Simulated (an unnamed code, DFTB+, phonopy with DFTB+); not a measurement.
## BeS (F-43m): cheap methods against DFT phonons

Aim: how near do cheap force models come to DFT for the phonons of BeS (F-43m)?

Method: DFT LDA, scalar-relativistic, plane waves, PAW (first level), in the unnamed code.

The database entry behind the starting cell differs from later determinations by our own check (0.1 to 0.3 % short, probably kX units), so it need not match the best structure at ambient conditions.

## Step 1: Starting point

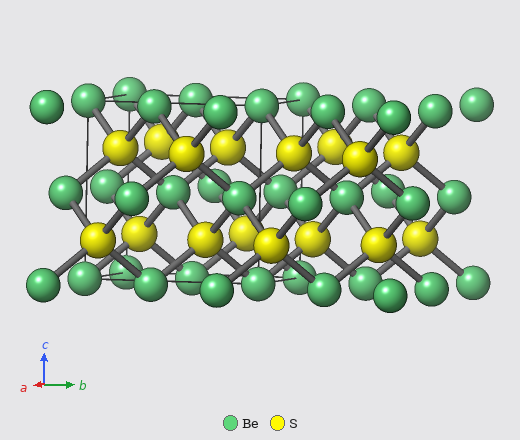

The starting structure, seen slightly off an axis (beryllium green, sulfur yellow). 2×2×1 cells are drawn. This picture shows the conventional cell, with its axes. Bonds to atoms that aren't drawn are left out. Some periodic images of atoms are drawn too.

## Step 2: A probe with smearing

A cheap run with smearing and empty bands tells whether the crystal has a gap, which sets the smearing width and the k meshes later on.

input.yaml

```yaml
crystal:
  lattice:
    - [-2.425, 0.0, 2.425]
    - [0.0, 2.425, 2.425]
    - [-2.425, 2.425, 0.0]
  atoms:
    - { symbol: Be, position: [0.0, 0.0, 0.0] }
    - { symbol: S, position: [0.25, 0.25, 0.25] }
kpoints:
  mp_grid: { grid: [6, 6, 6] }
hamiltonian:
  xc: lda
scf:
  occupations: { method: gaussian, width: 0.1 }
output:
  forces: true
  stress: true
  eigenvalues: true
```

Run with:

```
> dft run input.yaml --threads 2 --pin off --max-ram 5120MiB --backend cpu --events-out ev --progress --plain --runs-dir out
```

Numbers of over 12 decimals in the logs are rounded to 6 here.

Output:

```text
Engine: dft, x86_64-unknown-linux-gnu
Pseudopotentials: kind: paw
Pseudopotential: Be, paw, valence charge 2, recommended cutoff 420 eV (normal), Be.paw
Pseudopotential: S, paw, valence charge 6, recommended cutoff 420 eV (normal), S.paw
Functional definition: SPW92
  exchange = slater_x
  correlation = pw_c
Crystal: 2 atoms, lattice volume = 28.521 Å³
Basis set: ecut = 420 eV, 537 PW (Γ)
Bands: 8, of which v1, the nominal top of the filled ones, is band 4 counted from 1 (3 counted from 0)
Symmetry: 24 space group operations
Space group: F-43m (ITA 216), of the structure as read, at distance tolerance 3.1e-5 Å
k-points: 16 of 216 (time reversal used)
Non-local potential: Be, projectors of the file, l = 0: 2, l = 1: 2, l = 2: 1
Non-local potential: S, projectors of the file, l = 0: 2, l = 1: 2, l = 2: 2
PAW form: soft (Blöchl's): semilocal exchange-correlation on the pseudo side does not see the compensation charge
[...]
E_ewald      = -300.820390
  E_core_change = 0.183485  (= ΣΔE_core)
  E_smearing   = -0.000000  (= −TS)
  E_closure    = -0.000000  (closes the sum)
  Σ components = -960.006369   (vs F -960.006369, Δ=0.00e0)
--- Forces (eV/Å), atoms counted from 1 ---
  atom   1  Be    -0.00000000    -0.00000000    -0.00000000
  atom   2  S     -0.00000000    -0.00000000    -0.00000000
  max |Σ_I F_I| component: 9.95e-17 eV/Å
--- Stress (GPa, compression-positive) ---
       -3.161833      -0.000000       0.000000
       -0.000000      -3.161833       0.000000
        0.000000       0.000000      -3.161833
  P = ⅓ Tr σ = -3.1618 GPa (-31.618 kbar)
--- Band table (eV; the first three rows and the last of 16) ---
  k-point 0: bands = ["-8.5027", "5.1667", "5.1667", "5.1667", "10.6828", "10.6828", "10.6828", "10.8232"]
  k-point 1: bands = ["-8.1903", "3.2507", "4.8350", "4.8350", "10.5729", "11.2486", "11.2486", "12.8577"]
  k-point 2: bands = ["-7.4081", "0.5612", "4.3266", "4.3266", "10.5278", "11.6695", "11.6695", "15.3213"]
  k-point 15: bands = ["-6.2877", "0.5509", "1.7096", "1.9171", "10.1260", "11.6791", "14.9908", "15.4771"]
[key lines of the parts left out:]
SCF converged after 6 iterations
Free energy (F): -960.006369 eV
Fermi energy:    6.614924 eV
```

Wall time 0.97 s (2 threads of AMD EPYC 9R45, shared host); peak memory 0.3 GiB.

Numbers from this step:

| Item | Value |
| --- | --- |
| pressure | -3.162 GPa |
| gap on the k-mesh | 2.896 eV |
| volume per atom | 14.26 Å³ |

A gap of 2.9 eV opens on this mesh, so the crystal is taken as an insulator; the start stands at -3.2 GPa.

## Step 3: Relaxing the cell and atoms

Harmonic phonons need atoms free of forces, and the cell at zero pressure is wanted, so the reference level first brings cell and atoms to rest.

input.yaml, the sections that differ from step 2:

```yaml
kpoints:
  mp_grid: { grid: [8, 8, 8] }
scf:
  occupations: { method: gaussian, width: 0.02 }
relax:
  adjacent_minimum: "off"
  f_tol: 0.005
  max_steps: 80
  cell: { stress_tol: 0.05 }
# crystal, hamiltonian, output: as in step 2
```

Output:

```text
[...]
Crystal: 2 atoms, lattice volume = 28.521 Å³
Basis set: ecut = 420 eV, 537 PW (Γ)
Bands: 8, of which v1, the nominal top of the filled ones, is band 4 counted from 1 (3 counted from 0)
Symmetry: 24 space group operations
[...]
k-points: 29 of 512 (time reversal used)
[...]
SCF iter   1: F=—  HF=-960.010335 eV  |F-HF|=—  |Δ(HF+E_count)|=         —  Δρ=4.52e-3  dr2=3.64e-3  ethr=1.77e-3  ⟨swp⟩=5.6  Hψ=1934  notcnv=0
[...]
SCF iter   6: F=-960.009289 eV  HF=-960.009289 eV  |F-HF|=6.09e-9  |Δ(HF+E_count)|=   1.75e-8  Δρ=4.44e-6  dr2=8.10e-9  ethr=8.32e-10  ⟨swp⟩=2.9  Hψ=812  notcnv=0
SCF 1 converged in 6 iterations: F = -960.009289 eV  dr2 = 8.10e-9
[...]
relax step   1: F+E_penalty+E_count = -960.00928947 eV  Δ(F+E_penalty+E_count) = +0.000e0 eV  max|allowed force component| = 3.007e-17 eV/Å  Δτ_max = 0.0000 Å  P = -3.201 GPa  Ω = 28.521 Å³  (6 SCF iters, dr2 threshold 1.00e-7 eV, accepted)
[...]
relax step   2: F+E_penalty+E_count = -960.01720901 eV  Δ(F+E_penalty+E_count) = -7.920e-3 eV  max|allowed force component| = 1.041e-17 eV/Å  Δτ_max = 0.0000 Å  P = -1.398 GPa  Ω = 27.976 Å³  energy of the carried Pulay correction = +4.439e-5 eV  (4 SCF iters, dr2 threshold 2.00e-7 eV, accepted)
[...]
relax step   4: F+E_penalty+E_count = -960.01896339 eV  Δ(F+E_penalty+E_count) = -2.271e-6 eV  max|allowed force component| = 1.966e-17 eV/Å  Δτ_max = 0.0000 Å  P = -0.002 GPa  Ω = 27.586 Å³  energy of the carried Pulay correction = +7.665e-5 eV  (3 SCF iters, dr2 threshold 1.15e-8 eV, accepted)
[...]
relax step   5: F+E_penalty+E_count = -960.01888968 eV  Δ(F+E_penalty+E_count) = +7.371e-5 eV  max|allowed force component| = 2.082e-17 eV/Å  Δτ_max = 0.0000 Å  P = -0.003 GPa  Ω = 27.586 Å³  stress off target by 3.35e-3 GPa  SCF on the basis re-selected at this cell (its energy is not comparable with the rows above)  (4 SCF iters)
basis re-selected at this cell: Δ(F+E_penalty+E_count) = +7.371e-5 eV, ΔP = -0.002 GPa vs the last step (what re-selecting the basis moved, of the pressure what is left beyond the Pulay correction that the steps carried, after the strain that the cell walked since its last selection, with what the two solves' SCF thresholds leave and, on support functions, any second-order correction that the steps lacked; it is no m [...]
SCF converged after 4 iterations
Free energy (F): -960.018890 eV
[...]
Internal energy: -960.018890 eV  (E = F + TS)
E sigma→0 (E₀):  -960.018890 eV
Fermi energy:    6.966589 eV
[...]
--- Stress (GPa, compression-positive) ---
       -0.003350       0.000000       0.000000
        0.000000      -0.003350       0.000000
        0.000000       0.000000      -0.003350
  P = ⅓ Tr σ = -0.0034 GPa (-0.034 kbar)
--- Band table (eV; the first three rows and the last of 29) ---
[...]
--- Relaxed structure (4 steps of the walk, 4 accepted, 1 SCFs on fresh bases) ---
  F+E_penalty+E_count = -960.01888968 eV   max|allowed force component| = 2.082e-17 eV/Å   (the final SCF, on the basis selected at the relaxed cell)
  cell:  # Å, volume = 27.5859 Å³
    - [-2.398201, 0, 2.398201]
    - [0, 2.398201, 2.398201]
    - [-2.398201, 2.398201, 0]
  atoms:
    - { symbol: Be, position: [0, 0, 0] }
    - { symbol: S, position: [0.25, 0.25, 0.25] }
```

It took 0.94 s on 2 threads; peak memory 0.35 GiB.

The steps of the relaxation:

| step | energy less that of the first step (eV) | largest force component (eV/Å) | pressure (GPa) | volume (Å³) |
| --- | --- | --- | --- | --- |
| 1 | 0.0000 | 0.0000 | -3.20 | 28.52 |
| 2 | -0.0079 | 0.0000 | -1.40 | 27.98 |
| 3 | -0.0097 | 0.0000 | 0.07 | 27.57 |
| 4 | -0.0097 | 0.0000 | 0.00 | 27.59 |
| 5* | -0.0096 | 0.0000 | 0.00 | 27.59 |

Relaxation steps marked * repeat the geometry before them on a plane-wave basis chosen anew for their cell, so energy and pressure can jump there.

Forces are held to the 24 operations that the run works with; a distortion that breaks them can't arise in this run.

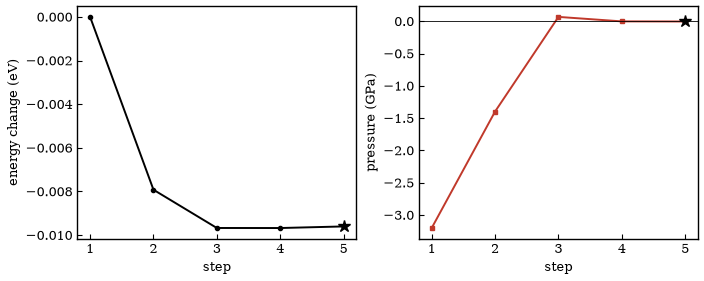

Energy and pressure along the relaxation. Stars mark steps on a basis chosen anew.

| conventional cell, symmetrised | before | after | change |
| --- | --- | --- | --- |
| a (Å) | 4.850 | 4.796 | -1.1 % |
| b (Å) | 4.850 | 4.796 | -1.1 % |
| c (Å) | 4.850 | 4.796 | -1.1 % |
| volume (Å³/atom) | 14.26 | 13.79 | -3.3 % |

The relaxed structure:

```xyz
2
Lattice="-2.3982 0.0000 2.3982 0.0000 2.3982 2.3982 -2.3982 2.3982 0.0000" Properties=species:S:1:pos:R:3 pbc="T T T"
Be    0.0000    0.0000    0.0000
S    -1.1991    1.1991    1.1991
```

Worked out from the results:

* pressure: -0.003350 GPa
* gap on the k-mesh: 2.825 eV
* volume per atom: 13.79 Å³

## Step 4: Tight relaxation

Linear response wants forces and stress near zero, so the relaxation is tightened. Mesh or smearing change with it, which can move the cell a little.

input.yaml, the sections that differ from step 3:

```yaml
crystal:
  lattice:
    - [-2.3982014682, 0.0, 2.3982014682]
    - [0.0, 2.3982014682, 2.3982014682]
    - [-2.3982014682, 2.3982014682, 0.0]
  atoms:
    - { symbol: Be, position: [0.0, 0.0, 0.0] }
    - { symbol: S, position: [0.25, 0.25, 0.25] }
scf:
  occupations: { method: fixed }
relax:
  adjacent_minimum: "off"
  f_tol: 0.001
  max_steps: 60
  cell: { stress_tol: 0.01 }
# kpoints, hamiltonian, output: as in step 3
```

Output:

```text
[...]
Crystal: 2 atoms, lattice volume = 27.586 Å³
Basis set: ecut = 420 eV, 537 PW (Γ)
Bands: 8, of which v1, the nominal top of the filled ones, is band 4 counted from 1 (3 counted from 0)
Symmetry: 24 space group operations
[...]
k-points: 29 of 512 (time reversal used)
[...]
SCF iter   1: F=—  HF=-960.019927 eV  |F-HF|=—  |Δ(HF+E_count)|=         —  Δρ=4.63e-3  dr2=3.63e-3  ethr=1.77e-3  ⟨swp⟩=4.6  Hψ=1676  notcnv=0  defer=44
[...]
SCF iter   6: F=-960.018890 eV  HF=-960.018890 eV  |F-HF|=2.85e-9  |Δ(HF+E_count)|=   1.12e-8  Δρ=3.24e-6  dr2=3.99e-9  ethr=5.80e-10  ⟨swp⟩=4.7  Hψ=1354  notcnv=0
SCF 1 converged in 6 iterations: F = -960.018890 eV  dr2 = 3.99e-9
[...]
relax step   1: F+E_penalty+E_count = -960.01888967 eV  Δ(F+E_penalty+E_count) = +0.000e0 eV  max|allowed force component| = 1.503e-17 eV/Å  Δτ_max = 0.0000 Å  P = -0.004 GPa  Ω = 27.586 Å³  (6 SCF iters, dr2 threshold 1.00e-7 eV, accepted)
[...]
SCF 2 converged in 5 iterations: F = -960.018890 eV  dr2 = 4.41e-13
relax step   2: F+E_penalty+E_count = -960.01888968 eV  Δ(F+E_penalty+E_count) = -1.385e-9 eV  max|allowed force component| = 1.850e-17 eV/Å  Δτ_max = 0.0000 Å  P = -0.003 GPa  Ω = 27.586 Å³  stress off target by 3.35e-3 GPa  SCF on the basis re-selected at this cell (its energy is not comparable with the rows above)  (5 SCF iters)
basis re-selected at this cell: Δ(F+E_penalty+E_count) = -1.385e-9 eV, ΔP = +0.000 GPa vs the last step (what re-selecting the basis moved, of the pressure what is left beyond the Pulay correction that the steps carried, after the strain that the cell walked since its last selection, with what the two solves' SCF thresholds leave and, on support functions, any second-order correction that the steps lacked; it is no m [...]
SCF converged after 5 iterations
Free energy (F): -960.018890 eV
[...]
Internal energy: -960.018890 eV  (E = F + TS)
E sigma→0 (E₀):  -960.018890 eV
Fermi energy:    5.554331 eV
[...]
--- Stress (GPa, compression-positive) ---
       -0.003347      -0.000000       0.000000
       -0.000000      -0.003347       0.000000
        0.000000       0.000000      -0.003347
  P = ⅓ Tr σ = -0.0033 GPa (-0.033 kbar)
--- Band table (eV; the first three rows and the last of 29) ---
[...]
--- Relaxed structure (1 steps of the walk, 1 accepted, 1 SCFs on fresh bases) ---
[...]
cell:  # Å, volume = 27.5859 Å³
    - [-2.3982014682, 0.0, 2.3982014682]
    - [0.0, 2.3982014682, 2.3982014682]
    - [-2.3982014682, 2.3982014682, 0.0]
  atoms:
    - { symbol: Be, position: [0.0, 0.0, 0.0] }
    - { symbol: S, position: [0.25, 0.25, 0.25] }
```

The job ended after 0.46 s (2 threads; peak memory 0.34 GiB).

Little changed from the start: no atom moved by 0.005 Å and no cell edge by 0.1 %.

Worked out from the results:

| Property | Result |
| --- | --- |
| pressure | -0.003347 GPa |

The pressure is down to 0.003 GPa, small enough for phonons.

(Continued in part 2 of 3.)

[Host names and launcher messages were left out of these logs when they were recorded.]

[Logs are printed without paths, hosts, clocks, repeated set-up lines and the standing remarks that a program may print on its own settings, such as how far it seeks lower states.]

[Hosts, paths, dates, database ids (printed as entryN), source tags and the programs' standing remarks are cut or masked in the printed files.]
